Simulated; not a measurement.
**Run report: CH$_{5}$BClFSn, molecular dynamics (part 1 of 2)**

The run: molecular dynamics of CH$_{5}$BClFSn. Method and program: RKS revPBE-d3bjatm/def2-SVP.

The geometry comes from this level: PBE0-D4/def2-TZVP. Figures and captions count atoms from 1; the log counts them from 0 in places.

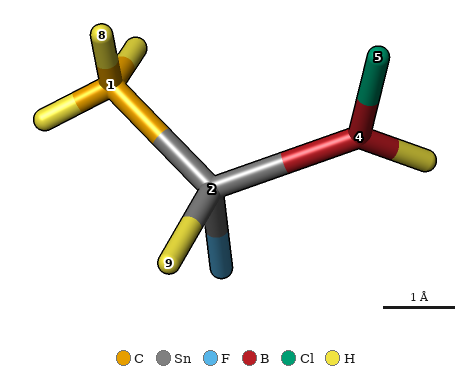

Fig. 1: The input geometry (stick view, seen at a tilt; atoms are numbered from 1 in the order of the input). Sticks mark near contacts. Bond lengths as drawn: B–Cl 1.74 Å, B–H 1.19 Å, B–Sn 2.25 Å, C–H 1.09 Å, C–Sn 2.13 Å, F–Sn 1.94 Å and H–Sn 1.71 Å.

Input
```yaml
crystal:
  periodic: [false, false, false]
  atoms:
    - {symbol: C, position_ang: [-1.198986, -1.225385, -0.033046]}
    - {symbol: Sn, position_ang: [0.408568, -0.000500, 0.644664]}
    - {symbol: F, position_ang: [1.905427, -1.229268, 0.746662]}
    - {symbol: B, position_ang: [1.076072, 1.636227, -0.755209]}
    - {symbol: Cl, position_ang: [-0.041585, 2.891585, -1.191471]}
    - {symbol: H, position_ang: [-1.383839, -2.009754, 0.700305]}
    - {symbol: H, position_ang: [-0.934050, -1.678956, -0.987612]}
    - {symbol: H, position_ang: [-2.102164, -0.626629, -0.157002]}
    - {symbol: H, position_ang: [0.186897, 0.498158, 2.267265]}
    - {symbol: H, position_ang: [2.166658, 1.693421, -1.231655]}
basis:
  gaussian: {orbitals: def2-SVP}
hamiltonian: {xc: {name: revPBE}, dispersion: d3bjatm}
md: {timestep: 0.5 fs, n_steps: 20, ensemble: nvt_langevin, temperature: 1500, initial_velocities: maxwell_boltzmann, friction: 0.01, seed: 816}
```

Launch command:
```bash
dft run in.yaml --threads 4 --pin off --events-out ev --progress --plain --max-ram 10444MiB
```

Log
```
Functional definition: revPBE
  name "revPBE"
  cite "Zhang & Yang, Phys. Rev. Lett. 80, 890 (1998) doi:10.1103/PhysRevLett.80.890"
  cite "Perdew, Burke & Ernzerhof, Phys. Rev. Lett. 77, 3865 (1996) doi:10.1103/PhysRevLett.77.3865"
  parameter kappa = 1.245
  parameter beta = 0.06672455060314922
  exchange = pbe_x(kappa = kappa, mu = beta*pi^2/3)
  correlation = pbe_c(beta = beta)
1236 factors; their error is unknown
mean field evaluation 1: about -22846.5973 eV, gradient 6.5e1 eV
mean field evaluation 2: about -22808.5825 eV, gradient 1.5e2 eV
mean field evaluation 4: about -22856.4191 eV, gradient 1.2e1 eV
mean field evaluation 8: about -22856.7324 eV, gradient 1.3e-1 eV
mean field evaluation 16: about -22856.6917 eV, gradient 2.6e-4 eV
mean field -22856.69171369 eV, -839.9679276561 hartree, gradient 1.7e-5 eV, S^2 0.000000; 0 other end points of the search recorded, 0 dependent functions left out
the calculation of the forces begins
reference -22856.69176660 eV, -839.9679296005 hartree; 32, 32 occupied and 79, 79 virtual orbitals, 1236 factors
md step     0: t =     0.00 fs  T =  1350.0 K  F+E_penalty+E_count = -22857.18782122 eV  E_kin = 1.745010 eV  (28 SCF iters)
these checks for a lower state are left out or cut short: starts, cluster_reference, orbital_swaps, neighbouring_geometries, increment
1236 factors; their error is unknown
mean field -22856.66693475 eV, -839.9670170469 hartree, gradient 1.2e-5 eV, S^2 0.000000; 0 other end points of the search recorded, 0 dependent functions left out
[... from here on the field's lines of each further geometry are left out, up to the last ...]
md step     1: t =     0.50 fs  T =  1291.4 K  F+E_penalty+E_count = -22857.16362195 eV  E_kin = 1.669267 eV  (29 SCF iters, 3 dispersion substeps)
md step     2: t =     1.00 fs  T =  1130.7 K  F+E_penalty+E_count = -22857.11983465 eV  E_kin = 1.461495 eV  (29 SCF iters, 3 dispersion substeps)
md step     3: t =     1.50 fs  T =  1056.1 K  F+E_penalty+E_count = -22857.06585627 eV  E_kin = 1.365125 eV  (29 SCF iters, 3 dispersion substeps)
md step     4: t =     2.00 fs  T =  1066.0 K  F+E_penalty+E_count = -22857.00865915 eV  E_kin = 1.377898 eV  (29 SCF iters, 3 dispersion substeps)
md step     5: t =     2.50 fs  T =   981.2 K  F+E_penalty+E_count = -22856.94899062 eV  E_kin = 1.268362 eV  (29 SCF iters, 3 dispersion substeps)
md step     6: t =     3.00 fs  T =   945.5 K  F+E_penalty+E_count = -22856.88904517 eV  E_kin = 1.222205 eV  (29 SCF iters, 3 dispersion substeps)
md step     7: t =     3.50 fs  T =   948.4 K  F+E_penalty+E_count = -22856.82561945 eV  E_kin = 1.225842 eV  (30 SCF iters, 3 dispersion substeps)
md step     8: t =     4.00 fs  T =   915.6 K  F+E_penalty+E_count = -22856.75065485 eV  E_kin = 1.183531 eV  (30 SCF iters, 3 dispersion substeps)
md step     9: t =     4.50 fs  T =   890.6 K  F+E_penalty+E_count = -22856.66950006 eV  E_kin = 1.151187 eV  (29 SCF iters, 3 dispersion substeps)
md step    10: t =     5.00 fs  T =   796.4 K  F+E_penalty+E_count = -22856.59134375 eV  E_kin = 1.029396 eV  (29 SCF iters, 3 dispersion substeps)
md step    11: t =     5.50 fs  T =   810.9 K  F+E_penalty+E_count = -22856.52238245 eV  E_kin = 1.048221 eV  (29 SCF iters, 3 dispersion substeps)
md step    12: t =     6.00 fs  T =   766.3 K  F+E_penalty+E_count = -22856.46111397 eV  E_kin = 0.990494 eV  (29 SCF iters, 3 dispersion substeps)
md step    13: t =     6.50 fs  T =   665.9 K  F+E_penalty+E_count = -22856.40690116 eV  E_kin = 0.860744 eV  (29 SCF iters, 3 dispersion substeps)
md step    14: t =     7.00 fs  T =   643.4 K  F+E_penalty+E_count = -22856.36526018 eV  E_kin = 0.831662 eV  (29 SCF iters, 3 dispersion substeps)
md step    15: t =     7.50 fs  T =   663.8 K  F+E_penalty+E_count = -22856.34561502 eV  E_kin = 0.858046 eV  (30 SCF iters, 3 dispersion substeps)
md step    16: t =     8.00 fs  T =   663.8 K  F+E_penalty+E_count = -22856.34029271 eV  E_kin = 0.858047 eV  (30 SCF iters, 3 dispersion substeps)
md step    17: t =     8.50 fs  T =   689.8 K  F+E_penalty+E_count = -22856.34851521 eV  E_kin = 0.891630 eV  (30 SCF iters, 3 dispersion substeps)
md step    18: t =     9.00 fs  T =   671.7 K  F+E_penalty+E_count = -22856.38834442 eV  E_kin = 0.868230 eV  (30 SCF iters, 3 dispersion substeps)
md step    19: t =     9.50 fs  T =   719.5 K  F+E_penalty+E_count = -22856.44994515 eV  E_kin = 0.929984 eV  (29 SCF iters, 3 dispersion substeps)
the calculation of the forces begins
reference -22856.01876002 eV, -839.9431970648 hartree; 32, 32 occupied and 79, 79 virtual orbitals, 1236 factors
1236 factors; their error is unknown
mean field evaluation 192: about -22856.0187 eV, gradient 1.1e-1 eV
mean field -22856.01870790 eV, -839.9431951493 hartree, gradient 1.3e-5 eV, S^2 0.000000; 1 other end points of the search recorded, 0 dependent functions left out
the calculation of the forces begins
reference -22856.01876002 eV, -839.9431970648 hartree; 32, 32 occupied and 79, 79 virtual orbitals, 1236 factors
md step    20: t =    10.00 fs  T =   771.3 K  F+E_penalty+E_count = -22856.51657067 eV  E_kin = 0.996999 eV  (29 SCF iters, 3 dispersion substeps)
```

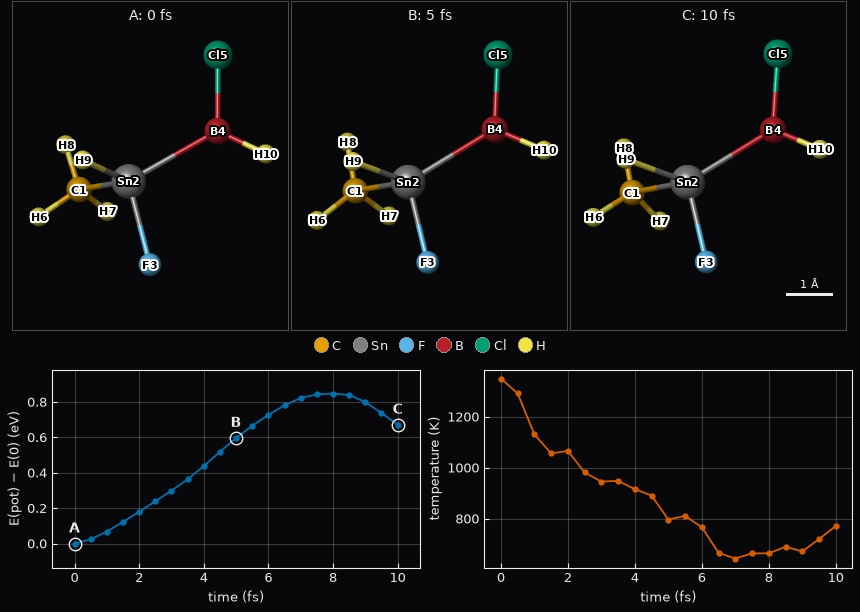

Fig. 2: Frames of the molecular dynamics (ball-and-stick, seen at a tilt) above the curves, on which the letters mark them. The trajectory kept here has 21 frames over 10 fs. The temperature starts at 1350 K, ranges from 643 to 1350 K and averages 715 K over the second half. The potential energy ends 0.671 eV above its first value. After an unweighted best fit of the last frame on the first, the root-mean-square displacement is 0.17 Å, and H9 has moved furthest (0.31 Å).

```
Total energy: -22856.51662280 eV, -839.9614931843 hartree
Atom 0 at    -1.294299    -1.301899    -0.011792 Å, force     1.424129     0.659210     2.256770 eV/Å
Atom 1 at     0.414777    -0.010673     0.621058 Å, force    -3.937156     1.530947     0.299290 eV/Å
Atom 2 at     1.823460    -1.215947     0.741622 Å, force     2.717245    -2.178156     0.287327 eV/Å
Atom 3 at     0.946081     1.599420    -0.811796 Å, force     1.764527     0.154413     0.789073 eV/Å
Atom 4 at     0.024234     2.989236    -1.123362 Å, force    -1.316020     1.012113    -0.427465 eV/Å
Atom 5 at    -1.328851    -1.931899     0.914529 Å, force    -0.585355     0.113092    -0.631727 eV/Å
Atom 6 at    -0.886253    -1.813936    -0.837017 Å, force     0.267918    -1.168749    -1.610982 eV/Å
Atom 7 at    -2.132407    -0.658135    -0.222328 Å, force    -0.894206     0.232921    -0.092302 eV/Å
Atom 8 at    -0.172986     0.273311     2.301799 Å, force     0.539757     0.187339    -0.512752 eV/Å
Atom 9 at     2.116823     1.785241    -1.091197 Å, force     0.019160    -0.543130    -0.357230 eV/Å
Dipole moment:    -0.279891     0.349860    -0.191074 e Å
```

Trajectory as extended XYZ (Å, eV, eV/Å), 21 frames, from step=0 to step=20
```
10
Properties=species:S:1:pos:R:3:forces:R:3 step=0 time_fs=0.0 energy=-22857.18782 temperature=1350.0
C    -1.1990   -1.2254   -0.0330   -0.0390   0.0528   0.0117
Sn    0.4086   -0.0005    0.6447   -0.2757   0.6686  -0.1056
F     1.9054   -1.2293    0.7467    0.8413  -0.6993   0.0782
B     1.0761    1.6362   -0.7552   -0.1554  -0.2034   0.2055
Cl   -0.0416    2.8916   -1.1915   -0.3589   0.4074  -0.1448
H    -1.3838   -2.0098    0.7003   -0.1044  -0.4230   0.3947
H    -0.9341   -1.6790   -0.9876    0.1491  -0.2364  -0.5134
H    -2.1022   -0.6266   -0.1570   -0.4852   0.3109  -0.0723
H     0.1869    0.4982    2.2673   -0.0874   0.1234   0.3541
H     2.1667    1.6934   -1.2317    0.5155  -0.0011  -0.2082
10
Properties=species:S:1:pos:R:3:forces:R:3 step=1 time_fs=0.5 energy=-22857.16362 temperature=1291.4
C    -1.2050   -1.2296   -0.0291    0.2516   0.4815  -0.8254
Sn    0.4095   -0.0019    0.6435   -0.5021   0.7714  -0.1273
F     1.8995   -1.2273    0.7465    0.9874  -0.8148   0.0863
B     1.0642    1.6358   -0.7603    0.0307  -0.2921   0.3222
Cl   -0.0364    2.8958   -1.1875   -0.5438   0.5599  -0.2083
H    -1.3614   -1.9950    0.7065   -0.2972  -0.8668   0.7508
H    -0.9235   -1.6785   -0.9960    0.0065  -0.1089  -0.0961
H    -2.1022   -0.6189   -0.1667   -0.4130   0.1788   0.0001
H     0.1691    0.4782    2.2712   -0.0624   0.1353   0.3294
H     2.1604    1.7079   -1.2192    0.5424  -0.0441  -0.2316
10
Properties=species:S:1:pos:R:3:forces:R:3 step=2 time_fs=1.0 energy=-22857.11984 temperature=1130.7
C    -1.2110   -1.2336   -0.0253    0.4673   0.8513  -1.5609
Sn    0.4105   -0.0031    0.6424   -0.7347   0.8774  -0.1389
F     1.8933   -1.2255    0.7462    1.1408  -0.9359   0.0961
B     1.0529    1.6349   -0.7651    0.2227  -0.3607   0.4209
Cl   -0.0319    2.8999   -1.1840   -0.7097   0.6959  -0.2654
H    -1.3395   -1.9829    0.7152   -0.4498  -1.2061   1.0324
H    -0.9133   -1.6798   -1.0039   -0.1400   0.0096   0.2920
H    -2.1026   -0.6089   -0.1749   -0.3058   0.0123   0.0769
H     0.1514    0.4593    2.2756   -0.0362   0.1434   0.2932
H     2.1555    1.7221   -1.2061    0.5455  -0.0872  -0.2463
10
Properties=species:S:1:pos:R:3:forces:R:3 step=3 time_fs=1.5 energy=-22857.06586 temperature=1056.1
C    -1.2170   -1.2369   -0.0217    0.5950   1.0875  -2.1284
Sn    0.4115   -0.0042    0.6414   -0.9718   0.9928  -0.1517
F     1.8870   -1.2235    0.7454    1.3026  -1.0643   0.1085
B     1.0422    1.6339   -0.7691    0.4390  -0.4192   0.4970
Cl   -0.0282    2.9038   -1.1806   -0.8563   0.8196  -0.3181
H    -1.3189   -1.9747    0.7269   -0.5576  -1.3669   1.1544
H    -0.9033   -1.6808   -1.0120   -0.2889   0.1175   0.6589
H    -2.1038   -0.5964   -0.1827   -0.1589  -0.1905   0.1646
H     0.1337    0.4433    2.2785   -0.0101   0.1502   0.2628
H     2.1527    1.7347   -1.1921    0.5069  -0.1266  -0.2480
10
Properties=species:S:1:pos:R:3:forces:R:3 step=4 time_fs=2.0 energy=-22857.00866 temperature=1066.0
C    -1.2233   -1.2400   -0.0185    0.7013   1.1284  -2.4505
Sn    0.4125   -0.0054    0.6403   -1.2098   1.1128  -0.1438
F     1.8807   -1.2218    0.7445    1.4631  -1.1921   0.1209
B     1.0317    1.6331   -0.7730    0.7177  -0.4758   0.5501
Cl   -0.0246    2.9077   -1.1771   -1.0008   0.9462  -0.3704
H    -1.3003   -1.9698    0.7430   -0.6259  -1.3285   1.0803
H    -0.8935   -1.6825   -1.0193   -0.4347   0.2083   0.9849
H    -2.1048   -0.5841   -0.1893   -0.0335  -0.3787   0.2446
H     0.1166    0.4284    2.2826    0.0191   0.1512   0.2114
H     2.1525    1.7472   -1.1787    0.4034  -0.1718  -0.2276
10
Properties=species:S:1:pos:R:3:forces:R:3 step=5 time_fs=2.5 energy=-22856.94899 temperature=981.2
C    -1.2295   -1.2431   -0.0161    0.7887   1.0679  -2.5373
Sn    0.4135   -0.0066    0.6390   -1.4509   1.2334  -0.1055
F     1.8745   -1.2204    0.7442    1.6246  -1.3209   0.1331
B     1.0220    1.6322   -0.7767    1.0606  -0.5173   0.5743
Cl   -0.0208    2.9115   -1.1735   -1.1398   1.0700  -0.4189
H    -1.2844   -1.9657    0.7626   -0.6740  -1.1638   0.8707
H    -0.8846   -1.6843   -1.0241   -0.5596   0.2608   1.2246
H    -2.1049   -0.5714   -0.1946    0.0701  -0.5482   0.3117
H     0.0997    0.4133    2.2891    0.0523   0.1468   0.1305
H     2.1552    1.7600   -1.1680    0.2280  -0.2288  -0.1831
10
Properties=species:S:1:pos:R:3:forces:R:3 step=6 time_fs=3.0 energy=-22856.88904 temperature=945.5
C    -1.2352   -1.2462   -0.0148    0.8299   0.9167  -2.3921
Sn    0.4145   -0.0078    0.6376   -1.6942   1.3494  -0.0531
F     1.8683   -1.2190    0.7444    1.7892  -1.4519   0.1452
B     1.0125    1.6309   -0.7800    1.4208  -0.5388   0.5754
Cl   -0.0172    2.9155   -1.1699   -1.2622   1.1805  -0.4595
H    -1.2727   -1.9641    0.7842   -0.7058  -0.8776   0.5248
H    -0.8755   -1.6869   -1.0262   -0.6681   0.2884   1.3805
H    -2.1055   -0.5587   -0.1985    0.1863  -0.7191   0.3630
H     0.0836    0.3987    2.2956    0.0854   0.1429   0.0454
H     2.1590    1.7710   -1.1598    0.0187  -0.2905  -0.1297
```

The run behind this (10 atoms in its input) needed 24 s of wall time on 4 threads of Arm Neoverse V1. The host was shared, and the program was a development build.
